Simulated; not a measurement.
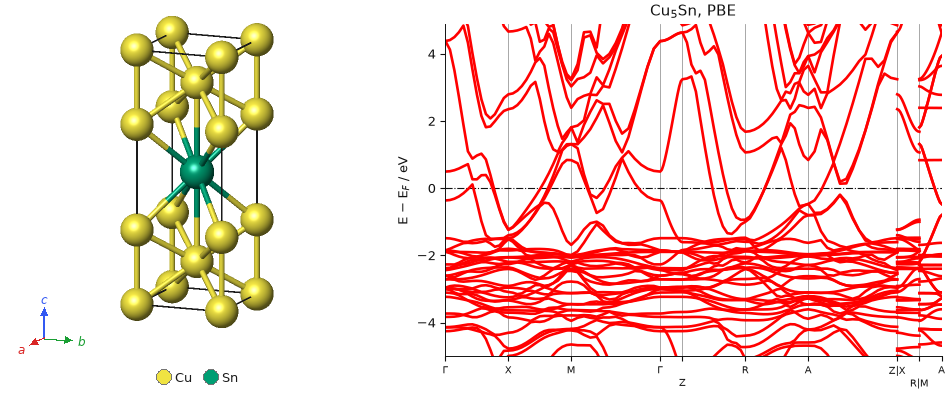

Band structure, beside the structure. Energies are counted from the Fermi level.

The material is Cu₅Sn, space group P4/mmm, 6 atoms in the cell.

Method: DFT PBE, scalar-relativistic, plane waves, PAW, no spin polarisation, 12×12×6 k mesh, 420 eV cutoff, Gaussian smearing of 0.1 eV.

**Is there a gap at the Fermi level?**

A metal: 3 bands cross the Fermi level along this path.

**On which lines of the path do bands cross the Fermi level?**

Bands cross the Fermi level on Γ–X, X–M, M–Γ, Z–R, R–A, A–Z and M–A, and not on Γ–Z and X–R.

The structure is an invented one, so it need not be a known or stable phase.

Cost: the PBE single point behind this took 4.6 min of wall time on one thread of Intel Xeon at 2.5 GHz (Skylake/Cascade Lake). Shared host; development build.
